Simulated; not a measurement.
Consider CeO₂.

```
Ce O
1.0
     5.40730    0.00000    0.00000
     0.00000    5.40730    0.00000
     0.00000    0.00000    5.40730
Ce O
4 8
Direct
  0.00000 0.00000 0.00000
  0.50000 0.50000 0.00000
  0.50000 0.00000 0.50000
  0.00000 0.50000 0.50000
  0.75000 0.25000 0.25000
  0.25000 0.75000 0.25000
  0.25000 0.25000 0.75000
  0.75000 0.75000 0.75000
  0.25000 0.25000 0.25000
  0.75000 0.75000 0.25000
  0.75000 0.25000 0.75000
  0.25000 0.75000 0.75000
```

Space group Fm-3m; computed pressure about 6 GPa in this cell; the SCF solution may not be the lowest one; no Hubbard U on the f states and no spin–orbit coupling; the program warned that a starting moment wasn't kept; spin-polarised, but the moments vanished.

Theory: the program Kohn-Sham DFT of a periodic cell, PBE, built-in PAW.

**What can the converged valence pseudo-density and electron localisation function tell about the bonding?**

Ce–O (2.34 Å): the density is about 0.54 e/Å³ at the midpoint, with its minimum of 0.49 e/Å³ about 1.3 Å from Ce; the ELF peaks at about 0.80 in the valence shell of O, 0.6 Å from its nucleus, and drops to about 0.20 between the two atoms (no shared electron pair shows on this line).

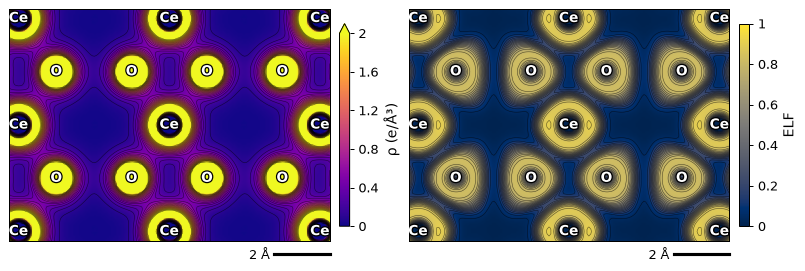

Computed valence pseudo-density and electron localisation function on the (101) plane of the conventional cell, in this order. 

Core electrons are frozen (PAW), and the valence fields are smoothed inside the atomic spheres.

The PBE band structure behind this (3 atoms in its input) took 5.7 s on 2 threads of Arm Neoverse V1, with a peak memory of 0.37 GiB. Launch command: `dft run input.yaml --threads 2 --pin off --max-ram 5632MiB --backend cpu --events-out ev --progress --plain --runs-dir out`. The host was shared, so the time is rough. The program was a development build.
